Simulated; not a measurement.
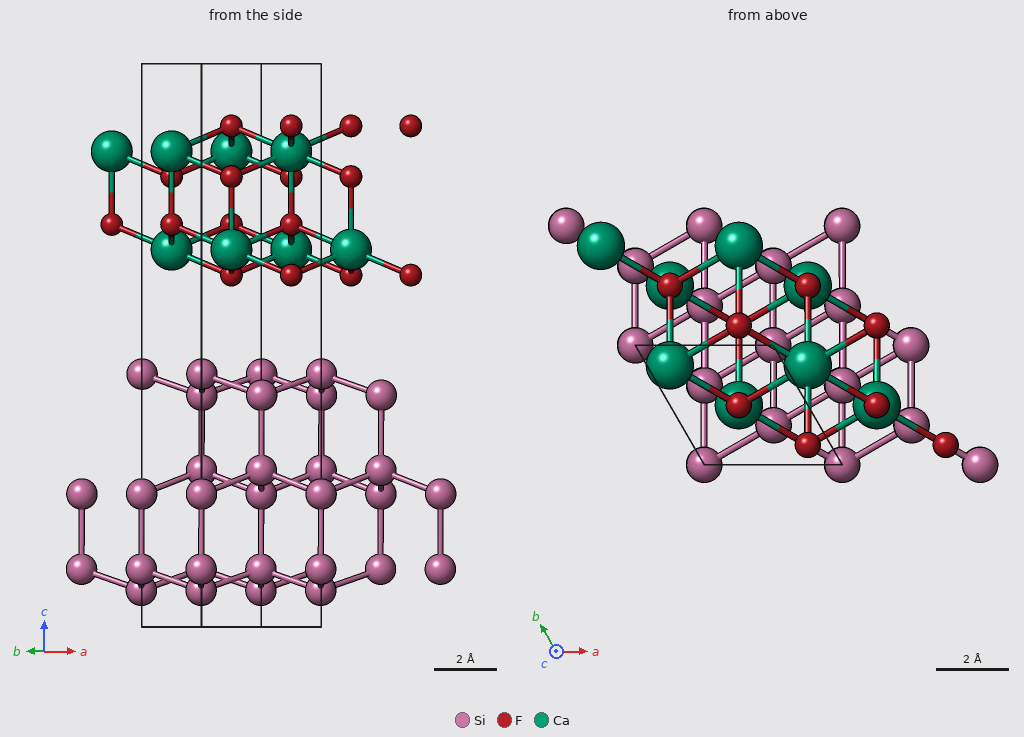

A ball-and-stick picture of a periodic stack of two materials, seen from the side and from above; the box is the simulation cell in a reduced setting, and 2×2 cells are drawn in the plane (a layer on the cell's face shows at both ends).

**Identify both sides of the interface and their planes.**

Si (1 1 1) (Fd-3m, 6 atoms) and CaF2 (1 1 1) (Fm-3m, 6 atoms).

**Give the in-plane cell and the period of the stack.**

The in-plane vectors are 3.87 and 3.87 Å long, those of Si, to which CaF2 is strained; the stack repeats after 18.2 Å.

The atoms and the stacking vector were relaxed with DFT PBE, scalar-relativistic, plane waves, PAW, the in-plane cell held. The two parents, named as they started, are listed structures, not always the stable forms, and thin layers can change their stacking on relaxation.

Timing: the PBE cell relaxation behind this (12 atoms in its input) took 2.4 min on 4 threads of Intel Xeon 6975P-C (Granite Rapids), with a peak memory of 0.94 GiB. The host was shared, and the program was a development build.
